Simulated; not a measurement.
**Charge state +1 of P_Sr in SrO (Fm-3m)**

One charge state (+1) of a substitutional impurity in SrO (Fm-3m), run in a cell of 54 host atoms with 1 Sr taken out and 1 P put in.

Method: plane-wave PAW DFT, r2SCAN; relaxation and single points of a defect supercell at fixed charge in a uniform background.

## 1. The starting structure

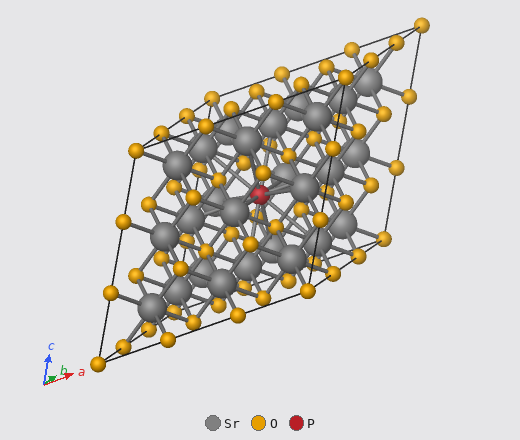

Start, viewed slightly off an axis; strontium grey, oxygen orange, phosphorus red. Bonds to atoms that aren't drawn are left out. Some periodic images of atoms are drawn too.

The cell holds 54 atoms: 26 Sr, 27 O and 1 P. Its edges and angles: a = 10.947 Å, b = 10.947 Å, c = 10.947 Å, α = 60.0°, β = 60.0°, γ = 60.0°. It derives from SrO (space group Fm-3m). Nearest the centre at fractional (0.500, 0.500, 0.500): P27 at 0.00 Å, O30 at 2.58 Å, O36 at 2.58 Å, O52 at 2.58 Å, O48 at 2.58 Å, O46 at 2.58 Å, O34 at 2.58 Å, Sr11 at 3.65 Å. The cell carries charge +1.

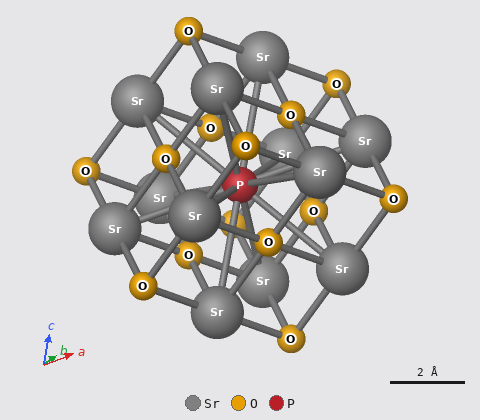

The atoms within 5 Å of the centre.

Coordinates:

```xyz
54
Lattice="0.0000 7.7404 7.7404 7.7404 0.0000 7.7404 7.7404 7.7404 0.0000" Properties=species:S:1:pos:R:3 pbc="T T T"
Sr    2.5801    2.5801    2.5801
O     0.0000    0.0000    0.0000
Sr    5.1603    5.1603    2.5801
O     2.5801    2.5801    0.0000
Sr    7.7404    7.7404    2.5801
O     5.1603    5.1603    0.0000
Sr    5.1603    2.5801    5.1603
O     2.5801    0.0000    2.5801
Sr    7.7404    5.1603    5.1603
O     5.1603    2.5801    2.5801
Sr   10.3205    7.7404    5.1603
O     7.7404    5.1603    2.5801
Sr    7.7404    2.5801    7.7404
O     5.1603    0.0000    5.1603
Sr   10.3205    5.1603    7.7404
O     7.7404    2.5801    5.1603
Sr   12.9007    7.7404    7.7404
O    10.3205    5.1603    5.1603
Sr    2.5801    5.1603    5.1603
O     0.0000    2.5801    2.5801
Sr    5.1603    7.7404    5.1603
O     2.5801    5.1603    2.5801
Sr    7.7404   10.3205    5.1603
O     5.1603    7.7404    2.5801
Sr    5.1603    5.1603    7.7404
O     2.5801    2.5801    5.1603
P     7.7404    7.7404    7.7404
O     5.1603    5.1603    5.1603
Sr   10.3205   10.3205    7.7404
O     7.7404    7.7404    5.1603
Sr    7.7404    5.1603   10.3205
O     5.1603    2.5801    7.7404
Sr   10.3205    7.7404   10.3205
O     7.7404    5.1603    7.7404
Sr   12.9007   10.3205   10.3205
O    10.3205    7.7404    7.7404
Sr    2.5801    7.7404    7.7404
O     0.0000    5.1603    5.1603
Sr    5.1603   10.3205    7.7404
O     2.5801    7.7404    5.1603
Sr    7.7404   12.9007    7.7404
O     5.1603   10.3205    5.1603
Sr    5.1603    7.7404   10.3205
O     2.5801    5.1603    7.7404
Sr    7.7404   10.3205   10.3205
O     5.1603    7.7404    7.7404
Sr   10.3205   12.9007   10.3205
O     7.7404   10.3205    7.7404
Sr    7.7404    7.7404   12.9007
O     5.1603    5.1603   10.3205
Sr   10.3205   10.3205   12.9007
O     7.7404    7.7404   10.3205
Sr   12.9007   12.9007   12.9007
O    10.3205   10.3205   10.3205
```

Known beforehand: the electronic dielectric constant, 3.86, and the static one, 21.43, computed on the host (DFPT, PBEsol, on the r2SCAN cell), and a cell off the functional's own equilibrium shifts the ionic part.

The cell's shortest repeat is 10.9 Å.

## 2. Geometry, r2SCAN

Random displacements of about 0.05 Å break the site symmetry at the start, so that the relaxation can reach a distorted minimum if there is one. Forces are taken at one point at (¼, ¼, ¼). The cell holds 1 electron fewer than the neutral one, with a uniform background that keeps it neutral on the whole.

The input, qp1.relax/input.yaml:

```yaml
crystal:
  lattice:
    - [0.0, 2.58013597, 2.58013597]
    - [2.58013597, 0.0, 2.58013597]
    - [2.58013597, 2.58013597, 0.0]
  atoms:
    - { symbol: Sr, position: [0.5, 0.5, 0.5] }
    - { symbol: O, position: [0.0, 0.0, 0.0] }
  supercell: [3, 3, 3]
  defects: [{ substitution: { at: 26, symbol: P } }]
total_charge: 1
basis:
  ecutwfc: 500
  xc_grid: 2
hamiltonian:
  xc: r2scan
  pseudopotentials: { kind: paw, paw: { folder: soft_1 } }
kpoints:
  mp_grid: { grid: [1, 1, 1], shift: [0.25, 0.25, 0.25] }
scf:
  occupations: { method: fixed }
  max_iter: 80
output:
  forces: true
  charged_corrections: { epsilon: 3.86, static_epsilon: 21.43 }
relax:
  f_tol: 0.02
  max_steps: 80
  random_displacement: { amplitude: 0.05, seed: 1220 }
checkpoint:
  write: "../qp1.relax.run"
  compress: false
  write_wavefunctions: true
  write_every: 100000
```

Command:

```bash
$ dft run input.yaml --threads 4 --pin off --max-ram 15073MiB --backend cpu --events-out ev --progress --plain --runs-dir out
```

Numbers of over 12 decimals in the logs are rounded to 6 here.

The program printed:

```text
[... repeated set-up lines and file paths are left out, and long positions are rounded to six places ...]
Engine: dft, aarch64-unknown-linux-gnu
Pseudopotentials: kind: paw
Pseudopotential: Sr, paw, valence charge 10, recommended cutoff 500 eV (meta_gga), soft_1/Sr.paw
Pseudopotential: O, paw, valence charge 6, recommended cutoff 500 eV (meta_gga), soft_1/O.paw
Pseudopotential: P, paw, valence charge 5, recommended cutoff 500 eV (meta_gga), soft_1/P.paw
Functional definition: r2SCAN
  parameter k0 = 0.174
  parameter k1 = 0.065
  parameter a1 = 4.9479
  exchange = r2scan_x(k0 = k0, k1 = k1, a1 = a1)
  correlation = r2scan_c
Crystal: 54 atoms, lattice volume = 927.516 Å³
Basis set: ecut = 500 eV, 23505 PW (Γ), exchange–correlation on 160×160×160 points (8 copies of the dense FFT grid, shifted against one another)
Bands: 267, of which v1, the nominal top of the filled ones, is band 213 counted from 1 (212 counted from 0)
Symmetry: 1 space group operations
k-points: 1
Non-local potential: Sr, projectors of the file, l = 0: 3, l = 1: 2, l = 2: 2
Non-local potential: O, projectors of the file, l = 0: 2, l = 1: 2, l = 2: 1
Non-local potential: P, projectors of the file, l = 0: 2, l = 1: 2, l = 2: 1
PAW form: soft (Blöchl's): semilocal exchange-correlation on the pseudo side does not see the compensation charge
PAW frozen core: Sr, regenerated for the run's functional (the file was generated under x = pbe(κ = 0.804, μ = 0.219515), c = pbe(β = 0.066725))
PAW frozen core: O, regenerated for the run's functional (the file was generated under x = pbe(κ = 0.804, μ = 0.219515), c = pbe(β = 0.066725))
PAW frozen core: P, regenerated for the run's functional (the file was generated under x = pbe(κ = 0.804, μ = 0.219515), c = pbe(β = 0.066725))
PAW one-centre angular grid: Sr, 302 points (default); XC on 160 Gauss nodes
PAW one-centre angular grid: O, 302 points (default); XC on 160 Gauss nodes
PAW one-centre angular grid: P, 302 points (default); XC on 160 Gauss nodes
Initial density: superposition of atomic densities (chi_scale 0.1, normalization cell, long waves kept (reshape's long-wave potential 0.30 eV rms))
Initial wavefunctions: pseudopotential atomic-orbital guess
Functional: x = r2scan, c = r2scan; τ floored in thin density (d = 2e-4 eV/Å³)
SCF iter   1: F=—  HF=-108646.063747 eV  |F-HF|=—  |Δ(HF+E_count)|=         —  Δρ=7.41e-2  dr2=7.43e1  dr2_τ=2.18e0  ethr=3.10e-3  ⟨swp⟩=12.0  Hψ=1258  notcnv=0  defer=54
preconditioner: auto → Resta (q_TF=auto, 2.396 Å⁻¹)  ε∞=3.2  [insulator: Δε(μ)=1.415 eV  Ē_g=15.988 eV  n_scr=180 (ndim 8)  ℏωp=23.6 eV  f_vac=0.000  ε∞_Penn≈3.2]
SCF iter   2: F=—  HF=-108636.136257 eV  |F-HF|=—  |Δ(HF+E_count)|=    9.93e0  Δρ=3.16e-2  dr2=1.42e1  dr2_τ=1.29e0  ethr=3.10e-3  ⟨swp⟩=6.0  Hψ=584  notcnv=0  defer=48
SCF iter   3: F=—  HF=-108635.392521 eV  |F-HF|=—  |Δ(HF+E_count)|=   7.44e-1  Δρ=1.96e-2  dr2=3.27e0  dr2_τ=3.52e-1  ethr=3.10e-3  ⟨swp⟩=3.0  Hψ=372  notcnv=0  defer=51
SCF iter   4: F=—  HF=-108635.633779 eV  |F-HF|=—  |Δ(HF+E_count)|=   2.41e-1  Δρ=8.78e-3  dr2=7.92e-1  dr2_τ=5.62e-2  ethr=7.67e-4  ⟨swp⟩=3.0  Hψ=371  notcnv=0  defer=52
SCF iter   5: F=—  HF=-108635.709231 eV  |F-HF|=—  |Δ(HF+E_count)|=   7.55e-2  Δρ=4.46e-3  dr2=1.95e-1  dr2_τ=2.13e-2  ethr=1.86e-4  ⟨swp⟩=3.0  Hψ=476  notcnv=0  defer=52
SCF iter   6: F=—  HF=-108635.691765 eV  |F-HF|=—  |Δ(HF+E_count)|=   1.75e-2  Δρ=1.79e-3  dr2=2.76e-2  dr2_τ=2.51e-3  ethr=4.58e-5  ⟨swp⟩=3.0  Hψ=406  notcnv=0  defer=52
SCF iter   7: F=—  HF=-108635.693396 eV  |F-HF|=—  |Δ(HF+E_count)|=   1.63e-3  Δρ=1.05e-3  dr2=9.81e-3  dr2_τ=1.06e-3  ethr=6.49e-6  ⟨swp⟩=4.0  Hψ=413  notcnv=0  defer=52
SCF iter   8: F=—  HF=-108635.694745 eV  |F-HF|=—  |Δ(HF+E_count)|=   1.35e-3  Δρ=2.00e-4  dr2=2.92e-4  dr2_τ=2.14e-5  ethr=2.30e-6  ⟨swp⟩=3.0  Hψ=455  notcnv=0  defer=52
SCF iter   9: F=—  HF=-108635.694895 eV  |F-HF|=—  |Δ(HF+E_count)|=   1.50e-4  Δρ=1.09e-4  dr2=1.00e-4  dr2_τ=9.77e-6  ethr=6.86e-8  ⟨swp⟩=2.0  Hψ=408  notcnv=0  defer=52
SCF iter  10: F=—  HF=-108635.694886 eV  |F-HF|=—  |Δ(HF+E_count)|=   8.94e-6  Δρ=4.78e-5  dr2=1.97e-5  dr2_τ=2.25e-6  ethr=2.36e-8  ⟨swp⟩=2.0  Hψ=408  notcnv=0  defer=52
SCF iter  11: F=-108635.694885 eV  HF=-108635.694885 eV  |F-HF|=4.43e-7  |Δ(HF+E_count)|=   1.15e-6  Δρ=1.24e-5  dr2=1.33e-6  dr2_τ=1.41e-7  ethr=2.35e-9  ⟨swp⟩=5.0  Hψ=856  notcnv=0
SCF 1 converged in 11 iterations: F = -108635.694885 eV  dr2 = 1.33e-6
  greatest PAW one-centre occupation: 0.989 electrons in one spin orbital (limit 2), on the Sr atom at site 30 (counted from 0), in its partial waves of l = 0
relax step   1: F+E_penalty+E_count = -108635.69488468 eV  Δ(F+E_penalty+E_count) = +0.000e0 eV  max|allowed force component| = 1.155e0 eV/Å  Δτ_max = 0.0000 Å  (11 SCF iters, dr2 threshold 1.00e-5 eV, accepted)
[... the SCF cycles and remarks between the steps are left out from here to the last step ...]
relax step   2: F+E_penalty+E_count = -108636.48687175 eV  Δ(F+E_penalty+E_count) = -7.920e-1 eV  max|allowed force component| = 7.875e-1 eV/Å  Δτ_max = 0.1949 Å  (7 SCF iters, dr2 threshold 8.34e-5 eV, accepted)
relax step   3: F+E_penalty+E_count = -108637.00813276 eV  Δ(F+E_penalty+E_count) = -5.213e-1 eV  max|allowed force component| = 7.386e-1 eV/Å  Δτ_max = 0.1085 Å  (7 SCF iters, dr2 threshold 3.88e-5 eV, accepted)
relax step   4: F+E_penalty+E_count = -108637.54613404 eV  Δ(F+E_penalty+E_count) = -5.380e-1 eV  max|allowed force component| = 1.246e0 eV/Å  Δτ_max = 0.1950 Å  (7 SCF iters, dr2 threshold 1.00e-4 eV, accepted)
relax step   5: F+E_penalty+E_count = -108638.57507026 eV  Δ(F+E_penalty+E_count) = -1.029e0 eV  max|allowed force component| = 1.520e0 eV/Å  Δτ_max = 0.1570 Å  (7 SCF iters, dr2 threshold 1.00e-4 eV, accepted)
relax step   6: F+E_penalty+E_count = -108639.41738118 eV  Δ(F+E_penalty+E_count) = -8.423e-1 eV  max|allowed force component| = 2.057e0 eV/Å  Δτ_max = 0.1902 Å  (7 SCF iters, dr2 threshold 1.00e-4 eV, accepted)
relax step   7: F+E_penalty+E_count = -108640.11760007 eV  Δ(F+E_penalty+E_count) = -7.002e-1 eV  max|allowed force component| = 1.272e0 eV/Å  Δτ_max = 0.2000 Å  (7 SCF iters, dr2 threshold 1.00e-4 eV, accepted)
relax step   8: F+E_penalty+E_count = -108640.53426428 eV  Δ(F+E_penalty+E_count) = -4.167e-1 eV  max|allowed force component| = 3.725e-1 eV/Å  Δτ_max = 0.2000 Å  (7 SCF iters, dr2 threshold 1.00e-4 eV, accepted)
relax step   9: F+E_penalty+E_count = -108640.54984758 eV  Δ(F+E_penalty+E_count) = -1.558e-2 eV  max|allowed force component| = 1.741e-1 eV/Å  Δτ_max = 0.0477 Å  (6 SCF iters, dr2 threshold 1.19e-5 eV, accepted)
relax step  10: F+E_penalty+E_count = -108640.55368451 eV  Δ(F+E_penalty+E_count) = -3.837e-3 eV  max|allowed force component| = 5.324e-2 eV/Å  Δτ_max = 0.0158 Å  (6 SCF iters, dr2 threshold 2.60e-6 eV, accepted)
SCF iter   1: F=—  HF=-108640.551176 eV  |F-HF|=—  |Δ(HF+E_count)|=         —  Δρ=4.18e-4  dr2=1.72e-3  dr2_τ=1.30e-2  ethr=3.93e-6  ⟨swp⟩=6.0  Hψ=635  notcnv=0  defer=51
SCF iter   2: F=—  HF=-108640.553460 eV  |F-HF|=—  |Δ(HF+E_count)|=   2.28e-3  Δρ=2.01e-4  dr2=3.25e-4  dr2_τ=3.49e-5  ethr=4.04e-7  ⟨swp⟩=2.0  Hψ=498  notcnv=0  defer=51
SCF iter   3: F=—  HF=-108640.553418 eV  |F-HF|=—  |Δ(HF+E_count)|=   4.15e-5  Δρ=9.98e-5  dr2=7.84e-5  dr2_τ=1.20e-5  ethr=7.63e-8  ⟨swp⟩=3.0  Hψ=485  notcnv=0  defer=51
SCF iter   4: F=—  HF=-108640.555113 eV  |F-HF|=—  |Δ(HF+E_count)|=   1.70e-3  Δρ=2.70e-5  dr2=4.94e-6  dr2_τ=4.65e-7  ethr=1.84e-8  ⟨swp⟩=2.0  Hψ=407  notcnv=0  defer=50
SCF iter   5: F=—  HF=-108640.555116 eV  |F-HF|=—  |Δ(HF+E_count)|=   2.39e-6  Δρ=1.36e-5  dr2=1.38e-6  dr2_τ=1.88e-7  ethr=1.16e-9  ⟨swp⟩=3.0  Hψ=484  notcnv=0  defer=50
SCF iter   6: F=-108640.555116 eV  HF=-108640.555116 eV  |F-HF|=1.09e-8  |Δ(HF+E_count)|=   1.78e-7  Δρ=3.31e-6  dr2=8.13e-8  dr2_τ=1.16e-8  ethr=2.35e-11  ⟨swp⟩=4.0  Hψ=1261  notcnv=0
SCF 11 converged in 6 iterations: F = -108640.555116 eV  dr2 = 8.13e-8
relax step  11: F+E_penalty+E_count = -108640.55511560 eV  Δ(F+E_penalty+E_count) = -1.431e-3 eV  max|allowed force component| = 6.780e-3 eV/Å  Δτ_max = 0.0051 Å  (6 SCF iters, accepted)
NSCF: frozen V_eff on 1 k-points
the band table was solved once a step of the walk had ended and its energy, with any forces and stress, was formed, with the checks that follow a solve (1416 applications of the Hamiltonian). They found nothing against the state; [...]
iter 1 solved again at ethr=1.91e-11 eV; its pass at ethr=3.10e-3 eV (dr2=8.15e-8 eV) is discarded
SCF iter   1: F=—  HF=-108640.555116 eV  |F-HF|=—  |Δ(HF+E_count)|=         —  Δρ=3.32e-6  dr2=8.14e-8  dr2_τ=1.16e-8  ethr=1.91e-11  ⟨swp⟩=1.0  Hψ=745  notcnv=0
SCF iter   2: F=-108640.555116 eV  HF=-108640.555116 eV  |F-HF|=7.61e-9  |Δ(HF+E_count)|=   2.52e-8  Δρ=1.74e-6  dr2=2.31e-8  dr2_τ=2.06e-9  ethr=1.91e-11  ⟨swp⟩=5.0  Hψ=781  notcnv=0
SCF 12 converged in 2 iterations: F = -108640.555116 eV  dr2 = 2.31e-8
NSCF: frozen V_eff on 1 k-points
the band table was solved once a step of the walk had ended and its energy, with any forces and stress, was formed, with the checks that follow a solve (958 applications of the Hamiltonian). They found nothing against the state; [...]
SCF converged after 2 iterations
Free energy (F): -108640.555116 eV
Harris-Foulkes:  -108640.555116 eV  (|F-HF|=7.61e-9)
Internal energy: -108640.555116 eV  (E = F + TS)
E sigma→0 (E₀):  -108640.555116 eV
Fermi energy:    8.521313 eV
--- Per-component energies (eV) ---
  E_band       = -1932.647854
  E_kinetic    = 10776.297170
  E_local      = -24010.972840  (includes V_loc(G=0)·N_el)
  E_nonlocal   = 7468.597406
  E_hartree    = 6541.203889
  E_xc         = -6321.017377
  E_vxc        = -7328.952574  (∫ρ·V_xc dr)
  E_paw        = -75513.933231  (= ΣΔE_a)
  E_vpaw       = -2341.460635  (= ΣTr[D̂ρ^β])
  E_aug_tail   = 0.007216  (compensation charges beyond the density's cutoff)
  E_vtau       = 421.428807  (kinetic-family band-sum trace: ∫τ·v_τ [+ j·A + Jᵃ·Aᵃ] dr)
  E_ewald      = -27575.987156
  E_core_change = -4.750194  (= ΣΔE_core)
  E_smearing   = -0.000000  (= −TS)
  E_closure    = -0.000000  (closes the sum)
  E_deformation_potential = 18.262055  (in the stress; not in F)
  Σ components = -108640.555116   (vs F -108640.555116, Δ=0.00e0)
--- Forces (eV/Å), atoms counted from 1 ---
  atom   1  Sr     0.00010371    -0.00024337    -0.00019687
  atom   2  O     -0.00054203     0.00011179     0.00003035
  [... 6 atoms left out ...]
  atom   9  Sr     0.00030473    -0.00077639    -0.00074712
  [... 1 atom left out ...]
  atom  11  Sr     0.00036491     0.00005157    -0.00045152
  [... 3 atoms left out ...]
  atom  15  Sr     0.00048341     0.00019098     0.00015317
  [... 11 atoms left out ...]
  atom  27  P     -0.00653164    -0.00642739    -0.00686594
  [... 2 atoms left out ...]
  atom  30  O      0.00077742     0.00048527    -0.00088610
  [... 3 atoms left out ...]
  atom  34  O      0.00063099    -0.00184326     0.00052157
  [... 1 atom left out ...]
  atom  36  O      0.00238971     0.00190381     0.00178764
  [... 9 atoms left out ...]
  atom  46  O     -0.00166299     0.00102261     0.00045513
  [... 1 atom left out ...]
  atom  48  O      0.00143271     0.00224340     0.00186501
  [... 3 atoms left out ...]
  atom  52  O      0.00156237     0.00149504     0.00297232
  [... 2 atoms left out ...]
  max |Σ_I F_I| component: 6.74e-3 eV/Å
--- Charged-cell corrections in eV (Makov–Payne, q = +1.000 e, ε = 21.430) ---
  F (periodic)     = -108640.555116  (uncorrected; the corrections below are reported, never added to it)
  E_corr1          = +0.099502  (monopole, q²α_M/2εL)
  F Makov-Payne    = -108640.455614  (F + E_corr1; no measured alignment; for a localised charge, not one spread in a band: unchecked)
  no potential alignment in this run, which stands beside a crystal: run the host's input off dft write-host-input, and read the two finished runs by dft place-levels (neither reads a slab, a wire or a sheet, whose cell leaves a vacuum)
--- Band table (eV) ---
  k-point 0: bands = ["-26.2384", "-26.1918", "-26.1914", "-26.0419", [... 259 left out ...] "15.3603", "15.4995", "15.5173", "15.5174"]
--- Relaxed structure (11 steps of the walk, 11 accepted, 0 SCFs on fresh bases) ---
  F+E_penalty+E_count = -108640.55511560 eV   max|allowed force component| = 6.780e-3 eV/Å
  atoms:
    - { symbol: Sr, position: [0.166933, 0.167180, 0.167108] }
    - { symbol: O, position: [-0.006627, -0.006365, -0.006430] }
    [... 6 atoms left out ...]
    - { symbol: Sr, position: [0.180413, 0.500883, 0.500827] }
    [... 1 atom left out ...]
    - { symbol: Sr, position: [0.170311, 0.490442, 0.832591] }
    [... 3 atoms left out ...]
    - { symbol: Sr, position: [0.170303, 0.832666, 0.490368] }
    [... 11 atoms left out ...]
    - { symbol: P, position: [0.522651, 0.522893, 0.522844] }
    [... 2 atoms left out ...]
    - { symbol: O, position: [0.313948, 0.314180, 0.688324] }
    [... 3 atoms left out ...]
    - { symbol: O, position: [0.313951, 0.688382, 0.314132] }
    [... 1 atom left out ...]
    - { symbol: O, position: [0.391676, 0.629242, 0.629183] }
    [... 9 atoms left out ...]
    - { symbol: O, position: [0.688137, 0.314203, 0.314120] }
    [... 1 atom left out ...]
    - { symbol: O, position: [0.628990, 0.391929, 0.629197] }
    [... 3 atoms left out ...]
    - { symbol: O, position: [0.628994, 0.629233, 0.391881] }
    [... 2 atoms left out ...]
```

Elapsed: 3.8 min, on 4 threads of Arm Neoverse V1, shared host; peak memory 2.2 GiB; 15 min of CPU time.

The steps of the relaxation:

```tsv
step	energy less that of the first step (eV)	largest force component (eV/Å)
1	0.0000	1.1550
2	-0.7920	0.7875
3	-1.3132	0.7386
4	-1.8512	1.2463
5	-2.8802	1.5199
6	-3.7225	2.0574
7	-4.4227	1.2723
8	-4.8394	0.3725
9	-4.8550	0.1741
10	-4.8588	0.0532
11	-4.8602	0.0068
```

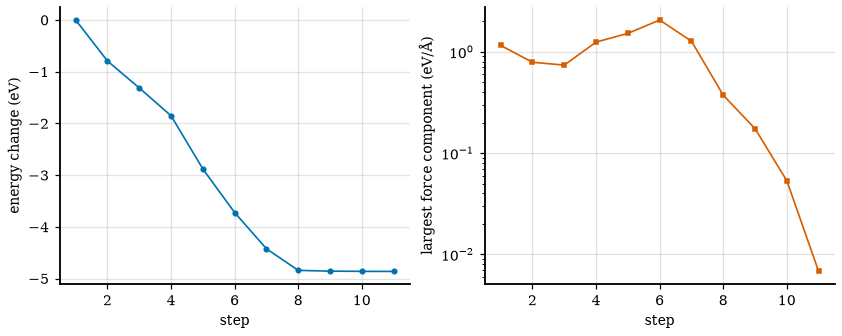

Energy and largest force along the relaxation.

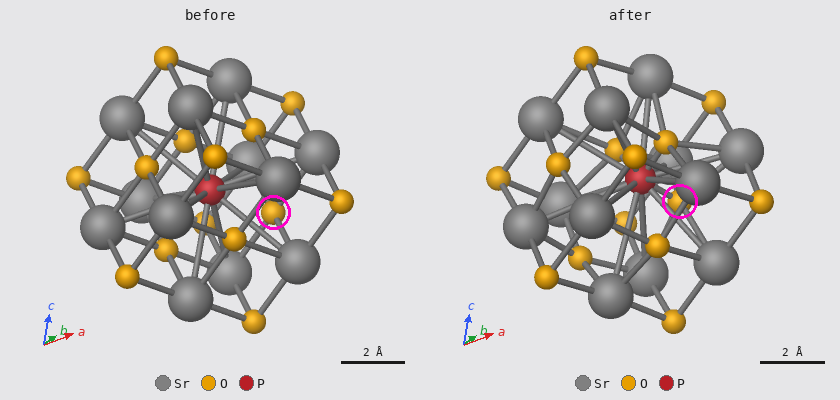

Before and after: the atoms that start within 5 Å of the centre. O52, which moves most, is ringed if it is among them.

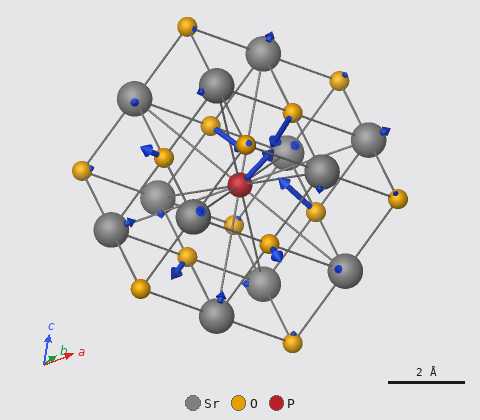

Displacements in the relaxation from the typed sites near the centre, exaggerated, the mean shift taken out; the longest in the cell stands for 0.63 Å.

The atoms that moved most (Å, from the sites as typed, ahead of the random displacement, the mean shift of all atoms taken out):

```tsv
atom	dx	dy	dz	length
O52	0.161	0.161	-0.582	0.625
O36	-0.582	0.161	0.161	0.625
O48	0.161	-0.582	0.161	0.625
P27	0.352	0.352	0.352	0.610
O30	0.017	0.017	-0.299	0.300
O46	-0.299	0.017	0.017	0.300
O34	0.017	-0.299	0.017	0.300
O2	-0.101	-0.101	-0.101	0.175
```

The largest force component ends at 0.0068 eV/Å, within the tolerance of 0.02 eV/Å. The energy fell by 4.86 eV, counted from the randomly displaced start.

Neighbours of P27 at the end:

```tsv
atom	distance (Å)
O52	1.668
O36	1.668
O48	1.668
O34	3.265
O46	3.265
O30	3.265
Sr29	3.310
Sr33	3.310
Sr45	3.310
```

Among the atoms that came to bonding distance: O36–P27 1.67 Å (from 2.58); O48–P27 1.67 Å (from 2.58); O52–P27 1.67 Å (from 2.58).

(Part 1 of 2 ends here.)

[Logs are printed without paths, hosts, clocks, repeated set-up lines and the standing remarks that a program may print on its own settings, such as how far it seeks lower states.]

[Hosts, paths, dates, database ids (printed as entryN), source tags and the programs' standing remarks are cut or masked in the printed files.]

[A defect's name tells the site on which it was built; relaxed atoms can leave that site.]

[For some hosts the program warned that the k-mesh of the response run may be too coarse for force constants and the static dielectric constant; such warnings are not shown here.]
